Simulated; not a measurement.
# Optical absorption of CsSnI₃ by r²SCAN, PBE and LDA

CsSnI₃ in the cubic space group Pm3̄m; a = 6.206 Å. The same cell was run with r²SCAN, PBE and LDA on 4 × 4 × 4 k-points, for independent particles. The plot shows ε₂.

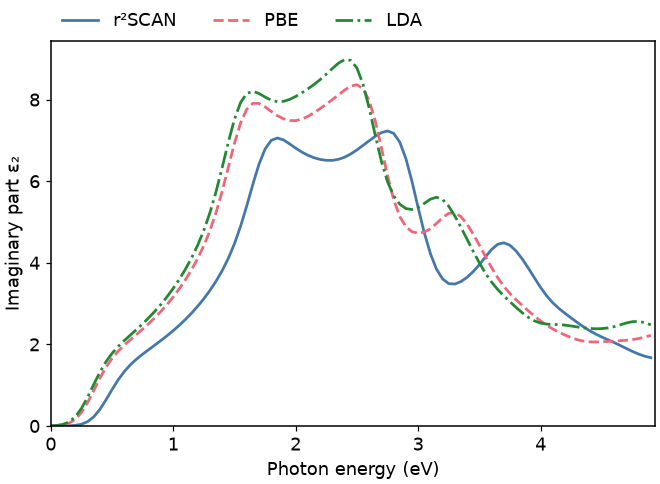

| functional | smallest vertical gap (eV) | ε∞ |
| --- | --- | --- |
| r²SCAN | 0.42 | 8.57 |
| PBE | 0.31 | 10.04 |
| LDA | 0.29 | 10.53 |

r²SCAN opens the widest vertical gap, 0.42 eV, 0.13 eV more than LDA, and has the lowest ε∞. Small bumps can be left over from the k-mesh. Excitons are missing, so measured absorption is stronger near its onset. Local fields are left out. These functionals as a rule give too small a gap, while the missing spin–orbit coupling, sizeable for I and Sn, as a rule widens it.

As a pure bulk crystal this form is stable only at raised temperature.

Unless a measurement is named, the values are calculated.

What the underlying runs cost (SCF and optical response, CsSnI3, 5 atoms, k-mesh 4×4×4, dense mesh 4×4×4), all on 4 threads of AMD EPYC 9R14 (Zen 4), shared host:

| level | cutoff | wall time |
| --- | --- | --- |
| PBE | 420 eV | 39 s |
| LDA | 420 eV | 39 s |
| r2SCAN | 500 eV | 50 s |
